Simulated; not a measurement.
# Charge state +1 of H_i (bond centre, by O) in YOF (R-3m), part 2 of 2

Aim: the structure, spin and electronic states of H_i (bond centre, by O) in YOF (R-3m) with charge +1. The model is a cell of 36 host atoms with 1 H put in.

Plane-wave PAW DFT, PBEsol and LDA; relaxation and single points of a defect supercell at fixed charge in a uniform background.

So far: Starting point; Geometry, PBEsol.

## (2) Geometry, PBEsol (continued)

Level of this step: plane-wave PAW DFT, PBEsol; relaxation of all atoms of a defect supercell at fixed charge in a uniform background.

The steps of the relaxation:

```csv
step,energy less that of the first step (eV),largest force component (eV/Å)
1,0.0000,27.7150
2,-6.5905,11.4773
3,-8.6452,2.6313
4,-9.2955,0.9069
5,-9.5460,0.7700
6,-9.7214,0.8042
7,-9.8699,1.0691
8,-10.1116,0.9498
9,-10.2273,1.5669
10,-10.2600,1.0363
11,-10.3288,0.6711
12,-10.3416,0.2799
13,-10.3487,0.0265
14,-10.3487,0.0269
```

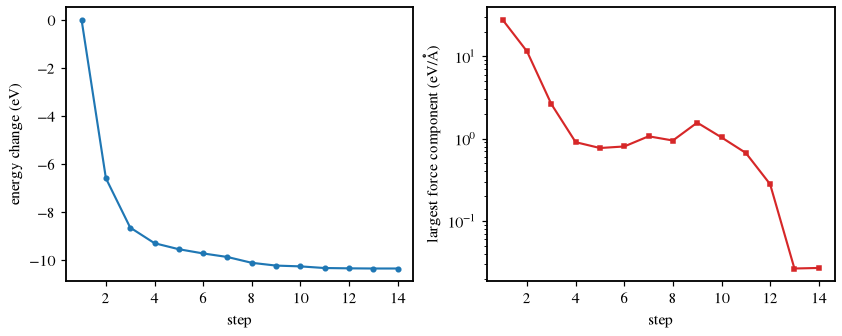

Energy and largest force along the relaxation.

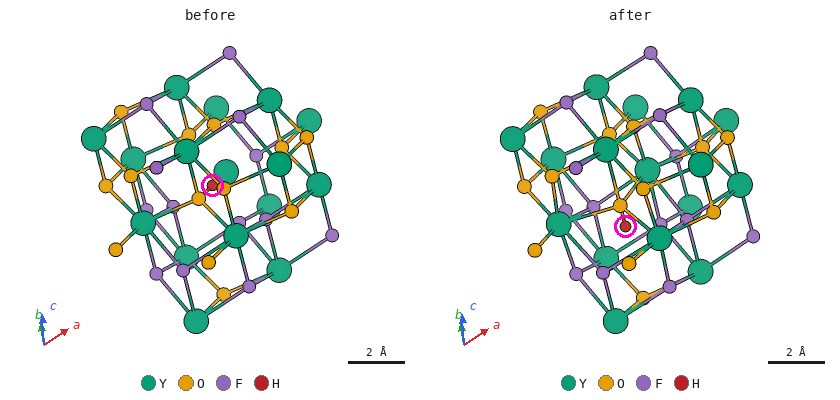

Before and after: the atoms that start within 5 Å of the centre. H37, which moves most, is ringed if it is among them.

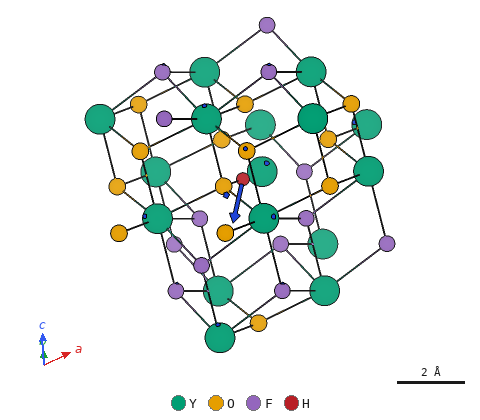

Displacements in the relaxation from the typed sites near the centre, scaled, the mean shift taken out; the longest in the cell stands for 1.44 Å.

The atoms that moved most (Å, from the sites as typed, ahead of the random displacement, the mean shift of all atoms taken out):

```csv
atom,dx,dy,dz,length
H37,0.950,-0.543,-0.942,1.444
O9,0.000,0.009,-0.245,0.245
Y8,-0.142,0.062,0.031,0.158
Y2,0.095,0.116,0.031,0.153
Y26,-0.067,-0.130,0.032,0.149
Y7,-0.007,0.013,0.140,0.141
O4,-0.093,-0.017,-0.005,0.094
F29,-0.037,0.033,0.075,0.090
```

Final coordinates:

```xyz
37
Lattice="-3.7742 6.5371 0.0000 -11.3226 0.0000 0.0000 -1.8871 1.0895 6.2730" Properties=species:S:1:pos:R:3 pbc="T T T"
Y    -1.9092    1.1047    1.4434
Y    -5.5710    3.3873    4.8978
O    -3.7987    2.2034    5.4599
O    -3.8719    2.1654    0.8420
F    -5.7194    3.2918    2.5150
F    -1.9132    1.1040    3.8562
Y    -5.6729    1.1059    1.5413
Y    -9.5825    3.3335    4.8974
O    -7.5536    2.1912    5.1759
O    -7.5221    2.1558    0.8400
F    -9.4342    3.3034    2.4558
F    -5.6693    1.1007    3.8288
Y    -9.4574    1.1050    1.4386
Y   -13.2729    3.2505    4.9059
O   -11.3682    2.2200    5.4643
O   -11.3621    2.1853    0.8932
F   -13.2735    3.2789    2.4602
F    -9.4702    1.1224    3.8621
Y    -3.7845    4.3945    1.4303
Y    -7.5892    6.5457    4.9035
O    -5.6606    5.5016    5.4598
O    -5.6979    5.4482    0.8715
F    -7.5765    6.5449    2.4838
F    -3.7864    4.3810    3.8517
Y    -7.5569    4.3921    1.4361
Y   -11.3942    6.4102    4.8983
O    -9.4911    5.4636    5.4577
O    -9.4840    5.5221    0.8459
F   -11.3649    6.5727    2.5214
F    -7.5732    4.3871    3.8765
Y   -11.3548    4.3701    1.4158
Y   -15.1308    6.5820    4.8942
O   -13.2486    5.4386    5.4490
O   -13.2296    5.4686    0.8783
F   -15.1357    6.5493    2.4719
F   -11.3555    4.3487    3.8323
H    -7.5469    2.1836    4.1950
```

The largest force component ends at 0.0269 eV/Å, within the tolerance of 0.03 eV/Å. The energy fell by 10.35 eV, counted from the randomly displaced start.

Neighbours of H37 at the end:

```csv
atom,distance (Å)
O9,0.981
F12,2.198
F18,2.222
F30,2.227
Y26,2.416
Y2,2.418
Y8,2.441
F5,2.718
F29,2.723
```

## (3) Levels and charges at this geometry

The relaxed structure is kept and the sampling changed to a 2×2×2 shifted mesh. This run also reports how far each state near the gap is spread.

The sampling is now a 2×2×2 shifted mesh.

qp1.point/input.yaml

```yaml
crystal:
  checkpoint: "../qp1.relax.run"
  host: checkpoint
total_charge: 1
basis:
  ecutwfc: 420
  xc_grid: 2
hamiltonian:
  xc: pbesol
kpoints:
  mp_grid: { grid: [2, 2, 2], shift: [0.5, 0.5, 0.5] }
scf:
  occupations: { method: fermi_dirac, width: 0.01 }
  max_iter: 80
output:
  forces: true
  eigenvalues: true
  charged_corrections:
    epsilon: [3.57, 3.57, 3.31]
    static_epsilon: [13.25, 13.25, 12.58]
    defect_position: [0.280101, 0.520067, 0.819394]
  eigenstates: { localisation: true }
  populations: true
  band_densities: [{ bands: [v1, v1] }, { bands: [c1, c1] }]
  write_density: true
  write_potential: true
  volumetric_format: npy
checkpoint:
  read: "../qp1.relax.run"
  write: "../qp1.point.run"
  compress: false
  write_wavefunctions: false
  write_every: 100000
```

Command:

```sh
$ dft run input.yaml --threads 2 --pin off --max-ram 3768MiB --backend cpu --events-out ev --progress --plain --runs-dir out
```

Numbers of over 12 decimals in the logs are rounded to 6 here.

Log:

```text
[...]
crystal.checkpoint: the structure is that of <dir>, a `relax` run, at its step 14: its result, under pbesol at a charge of 1 e; 37 atoms read, 0 with a starting moment; crystal.structure_sha256 for this input is
[...]
Crystal: 37 atoms, lattice volume = 464.305 Å³
Basis set: ecut = 420 eV, 9063 PW (Γ), exchange–correlation on 108×160×90 points (8 copies of the dense FFT grid, shifted against one another)
Bands: 181, of which v1, the nominal top of the filled ones, is band 144 counted from 1 (143 counted from 0)
Symmetry: 1 space group operations
[...]
k-points: 4 of 8 (time reversal used)
[...]
SCF iter   8: F=-61979.739769 eV  HF=-61979.739769 eV  |F-HF|=2.16e-8  |Δ(HF+E_count)|=   3.89e-8  Δρ=1.96e-6  dr2=1.52e-8  ethr=3.47e-11  ⟨swp⟩=8.0  Hψ=4509  notcnv=0
SCF 1 converged in 8 iterations: F = -61979.739769 eV  dr2 = 1.52e-8
[...]
SCF converged after 8 iterations
Free energy (F): -61979.739769 eV
[...]
Internal energy: -61979.739769 eV  (E = F + TS)
E sigma→0 (E₀):  -61979.739769 eV
Fermi energy:    10.851632 eV
[...]
--- Forces (eV/Å), atoms counted from 1 ---
  atom   1  Y     -0.12182464    -0.05953163     0.05730024
  atom   2  Y      0.07314950    -0.02561198    -0.02872667
  [... 4 atoms left out ...]
  atom   7  Y     -0.10485138    -0.04571129     0.05363442
  atom   8  Y      0.12448141     0.03022216    -0.11256653
  atom   9  O     -0.07520364    -0.05496789     0.10457589
  atom  10  O      0.11350182     0.06416156     0.01538492
  atom  11  F      0.04617079    -0.03168594     0.00842210
  [... 3 atoms left out ...]
  atom  15  O     -0.10240550    -0.09798154     0.02333199
  [... 2 atoms left out ...]
  atom  18  F     -0.05296223     0.02556074     0.00647404
  [... 8 atoms left out ...]
  atom  27  O     -0.05802532    -0.06999546     0.04554279
  [... 2 atoms left out ...]
  atom  30  F     -0.04025002     0.02814219     0.00353477
  [... 6 atoms left out ...]
  atom  37  H     -0.01209733     0.02643890    -0.06750252
  max |Σ_I F_I| component: 3.30e-5 eV/Å
[...]
F Makov-Payne    = n/a  (the rows are of the electrons' constant alone; dft place-levels tells what screens the charge)
[...]
--- Band table (eV) ---
[...]
[... further k-points left out ...]
--- Löwdin populations: 37 sites ---
  site symbol       q [e]
     0      Y      9.7930
     1      Y      9.8211
  [... 4 atoms left out ...]
     6      Y      9.7756
     7      Y      9.8205
     8      O      6.6208
     9      O      6.6549
    10      F      7.4411
  [... 3 atoms left out ...]
    14      O      6.6260
  [... 2 atoms left out ...]
    17      F      7.4474
  [... 8 atoms left out ...]
    26      O      6.6267
  [... 2 atoms left out ...]
    29      F      7.4521
  [... 6 atoms left out ...]
    36      H      0.6296
  spilling = 0.003047 (of n_electrons = 288.000000)
--- Band densities, each state counted as filled ---
  window                                       electrons  max residual (eV)  cut levels
  bands: [v1, v1]                               2.000000             2.0e-9           0
  bands: [c1, c1]                               2.000000             7.6e-5           0
```

Elapsed: 47 s, on 2 threads of Arm Neoverse V2, shared host; peak memory 1.2 GiB.

Under PBEsol at a 2×2×2 shifted mesh the largest force component on this structure is 0.16 eV/Å, so it isn't at rest in these settings.

From eigenstates.tsv, first k-point; energies on the run's zero. The participation number counts the atoms that a state is spread over, of 37; bands count from 0.

```csv
spin,band,energy (eV),occupation,participation,largest share on,share
both,138,7.939,2.00,13.0,O34,0.14
both,139,8.002,2.00,13.1,O3,0.13
both,140,8.040,2.00,10.2,O34,0.16
both,141,8.084,2.00,12.8,O16,0.13
both,142,8.114,2.00,7.8,O16,0.27
both,143,8.258,2.00,11.3,O16,0.17
both,144,13.485,0.00,27.5,Y8,0.06
both,145,13.841,0.00,27.3,Y26,0.06
both,146,13.922,0.00,28.9,Y7,0.07
both,147,14.027,0.00,24.2,H37,0.09
both,148,14.109,0.00,26.6,Y7,0.08
```

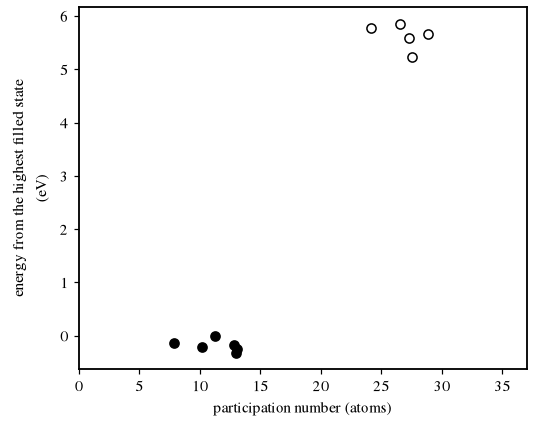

States next to the filling edge at the first k-point: energy against spread. Filled marks are occupied, open marks empty.

Under PBEsol at the first k-point of a 2×2×2 shifted mesh, the highest filled state is spread over 11 of 37 atoms, and the lowest empty one, 5.23 eV above it, is spread over 28 of 37 atoms.

Löwdin populations of the atoms near the centre, and their excess over far atoms of the same element, which can also hold differences between inequivalent host sites (the log counts sites from 0):

```csv
atom,distance from the centre (Å),electrons,excess
O9,1.08,6.621,-0.012
Y8,1.27,9.821,0.020
H37,1.44,0.630,-
O10,2.24,6.655,0.022
F18,2.27,7.447,0.018
F30,2.28,7.452,0.023
Y7,2.88,9.776,-0.025
F11,2.90,7.441,0.012
```

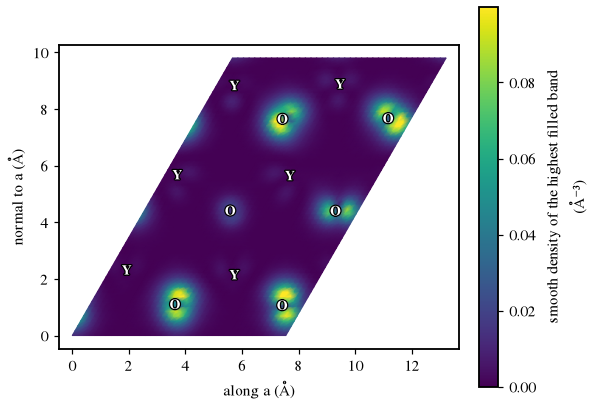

Smooth density of the highest filled band in the ab plane at fractional z = 0.819, through the centre, with atoms of Y and O within 0.45 Å of it.

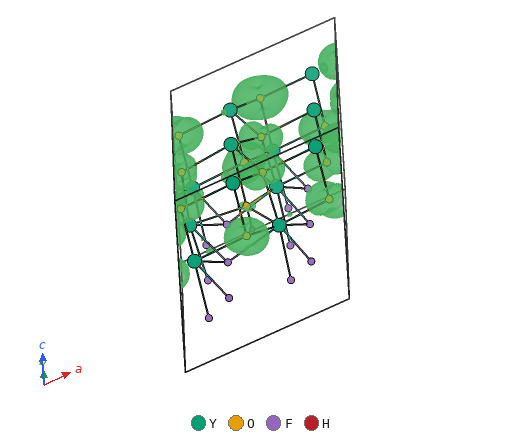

Surface of smooth density of the highest filled band = 0.016 Å⁻³, which holds about 70 % of the integral of its size.

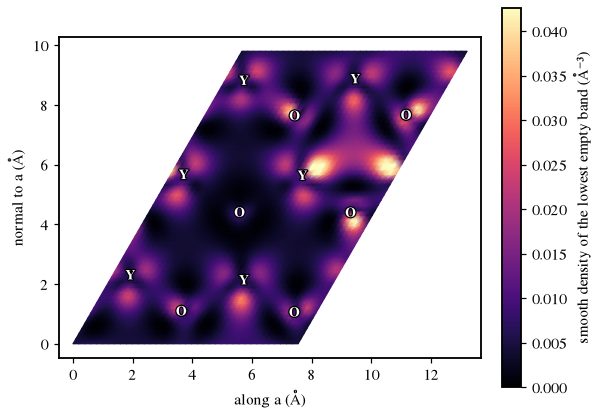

Smooth density of the lowest empty band in the ab plane at fractional z = 0.819, through the centre, with atoms of Y and O within 0.45 Å of it.

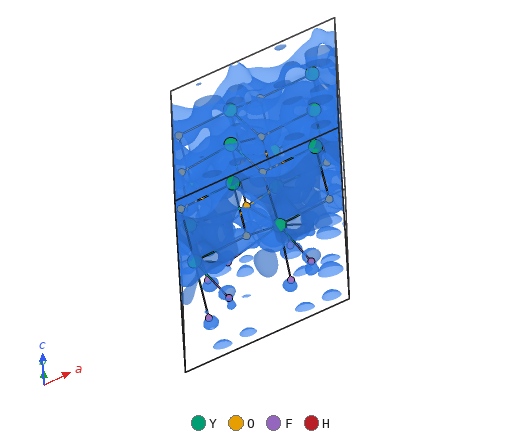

Surface of smooth density of the lowest empty band = 0.006 Å⁻³, which holds about 70 % of the integral of its size.

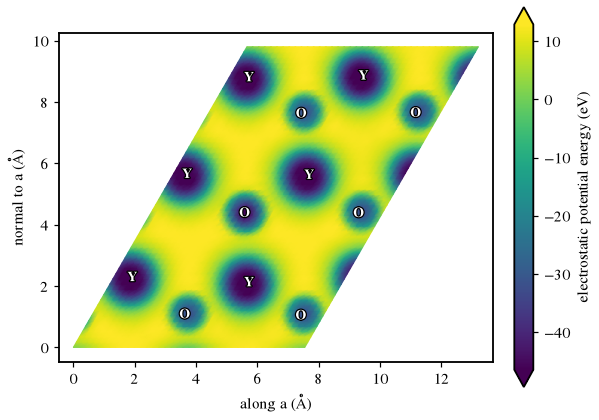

Electrostatic potential energy in the ab plane at fractional z = 0.819, through the centre, with atoms of Y and O within 0.45 Å of it. With pseudopotentials it is smooth inside the atoms' cores, unlike the true potential.

## (4) Single point on the relaxed structure, LDA

LDA on the same structure is run to see how far the result rests on the functional, though not on the errors that semilocal functionals share; the sampling changes too, to the zone centre alone, so differences hold both changes. This run also reports how far each state near the gap is spread.

The sampling is now the zone centre alone.

qp1.lda/input.yaml, as its differences from qp1.point/input.yaml of step 3:

```diff
@@ -8,5 +8,5 @@
 hamiltonian:
-  xc: pbesol
+  xc: lda
 kpoints:
-  mp_grid: { grid: [2, 2, 2], shift: [0.5, 0.5, 0.5] }
+  mp_grid: { grid: [1, 1, 1] }
 scf:
@@ -28,4 +28,3 @@
 checkpoint:
-  read: "../qp1.relax.run"
-  write: "../qp1.point.run"
+  write: "../qp1.lda.run"
   compress: false
```

Log:

```text
[...]
Crystal: 37 atoms, lattice volume = 464.305 Å³
Basis set: ecut = 420 eV, 9063 PW (Γ), exchange–correlation on 108×160×90 points (8 copies of the dense FFT grid, shifted against one another)
Bands: 181, of which v1, the nominal top of the filled ones, is band 144 counted from 1 (143 counted from 0)
Symmetry: 1 space group operations
[...]
k-points: 1
[...]
SCF iter   1: F=—  HF=-61240.351601 eV  |F-HF|=—  |Δ(HF+E_count)|=         —  Δρ=1.22e-2  dr2=6.10e-1  ethr=1.77e-3  ⟨swp⟩=5.0  Hψ=607  notcnv=0  defer=17
[...]
SCF iter   9: F=-61240.182364 eV  HF=-61240.182364 eV  |F-HF|=5.54e-8  |Δ(HF+E_count)|=   1.90e-8  Δρ=4.70e-6  dr2=8.20e-8  ethr=3.47e-11  ⟨swp⟩=18.0  Hψ=1375  notcnv=0
SCF 1 converged in 9 iterations: F = -61240.182364 eV  dr2 = 8.20e-8
[...]
SCF converged after 9 iterations
Free energy (F): -61240.182364 eV
[...]
[... 2 atoms left out ...]
  atom  30  F      0.00454189    -0.01777188     0.00857352
  [... 6 atoms left out ...]
  atom  37  H      0.01729126     0.01095640    -0.06148392
  max |Σ_I F_I| component: 2.88e-5 eV/Å
[...]
--- Band table (eV) ---
[...]
--- Löwdin populations: 37 sites ---
  site symbol       q [e]
     0      Y      9.7770
     1      Y      9.8002
  [... 4 atoms left out ...]
     6      Y      9.7673
     7      Y      9.8141
     8      O      6.6233
     9      O      6.6646
    10      F      7.4424
  [... 3 atoms left out ...]
    14      O      6.6378
  [... 2 atoms left out ...]
    17      F      7.4477
  [... 8 atoms left out ...]
    26      O      6.6352
  [... 2 atoms left out ...]
    29      F      7.4513
  [... 6 atoms left out ...]
    36      H      0.6268
  spilling = 0.003262 (of n_electrons = 288.000000)
--- Band densities, each state counted as filled ---
  window                                       electrons  max residual (eV)  cut levels
  bands: [v1, v1]                               2.000000            8.5e-10           0
  bands: [c1, c1]                               2.000000             1.7e-4           0
[key lines of the parts left out:]
Fermi energy:    10.608031 eV
```

The job ended after 6 s (2 threads; peak memory 0.56 GiB; 11 s of CPU time).

Under LDA at the zone centre alone the largest force component on this structure is 0.08 eV/Å.

Under LDA at the zone centre alone, the highest filled state is spread over 9 of 37 atoms, and the lowest empty one, 5.23 eV above it, is spread over 23 of 37 atoms.

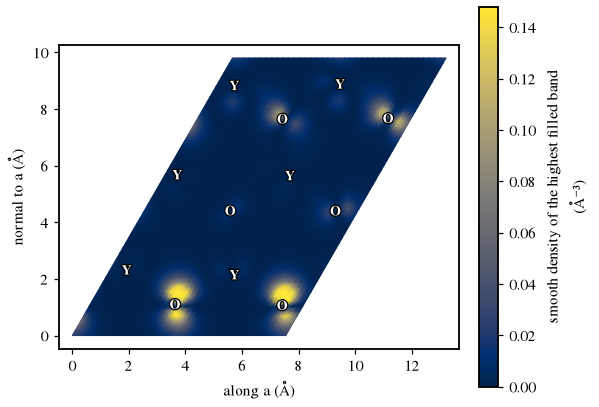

Smooth density of the highest filled band in the ab plane at fractional z = 0.819, through the centre, with atoms of Y and O within 0.45 Å of it.

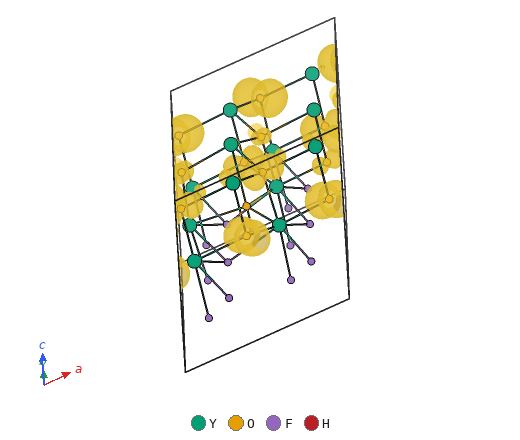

Surface of smooth density of the highest filled band = 0.023 Å⁻³, which holds about 70 % of the integral of its size.

From the caveats of place-levels on the PBEsol run of this state at a 2×2×2 shifted mesh, each cut to its opening words:

- charge +1: how wide its charge is, is not read beside other atoms or cores, and a band state would take no correction
- charge +1: its displacements don't fall off away from the defect: farther atoms stand 0.023 Å off the host's places

## (5) Summary of results

| Item | Value |
| --- | --- |
| charge | +1 |
| total moment | none, the run has no spin polarisation |
| energy gained in the first finished relaxation of this state as set up | 10.35 eV, from the start as set up |
| largest displacement from the places given at the start (PBEsol) | 1.44 Å |
| neighbours of H37 (PBEsol) | O 0.98, F 2.20, F 2.22, F 2.23, Y 2.42, Y 2.42, Y 2.44 Å |
| correction by place-levels, image charge and alignment (PBEsol) | 0.20 eV |
| highest filled state at the first k-point (PBEsol, 2×2×2 shifted mesh) | spread over 11 of 37 atoms |
| lowest empty state at the first k-point (PBEsol, 2×2×2 shifted mesh) | 5.23 eV above it, spread over 28 of 37 atoms |
| highest filled state at the first k-point (LDA, zone centre alone) | spread over 9 of 37 atoms |
| lowest empty state at the first k-point (LDA, zone centre alone) | 5.23 eV above it, spread over 23 of 37 atoms |

**Reading.** At charge +1 the cell relaxes by 10.35 eV from its start (a figure that depends in part on that start) in its first finished relaxation; after the last one (PBEsol) atoms stand up to 1.44 Å from the places given at the start; at the first k-point (PBEsol, 2×2×2 shifted mesh) the highest filled state is spread over 11 of 37 atoms and the lowest empty one lies 5.23 eV above it. place-levels (PBEsol) holds charge +1 at 0 μB, and puts (+1/0) at 4.53 eV above the valence top, with a gap of 4.95 eV. The energy fell by 10.349 eV from the randomly displaced start; against the sites as typed, H37 ends farthest off, by 1.44 Å, once the mean shift is taken out. H37 ends 1.44 Å from where it was put, so the defect's name tells the start alone. Under PBEsol at a 2×2×2 shifted mesh the largest force component on this structure is 0.16 eV/Å, so it isn't at rest in these settings. Keep in mind (PBEsol results): the images are only 6.6 Å apart; PBEsol makes the gap too small and tends to spread out bound carriers; force components of up to 0.16 eV/Å remain in a run at the final settings.

[Logs are printed without paths, hosts, clocks, repeated set-up lines and the standing remarks that a program may print on its own settings, such as how far it seeks lower states.]

[Hosts, paths, dates, database ids (printed as entryN), source tags and the programs' standing remarks are cut or masked in the printed files.]

[A defect's name tells the site on which it was built; relaxed atoms can leave that site.]

[For some hosts the program warned that the k-mesh of the response run may be too coarse for force constants and the static dielectric constant; such warnings are not shown here.]
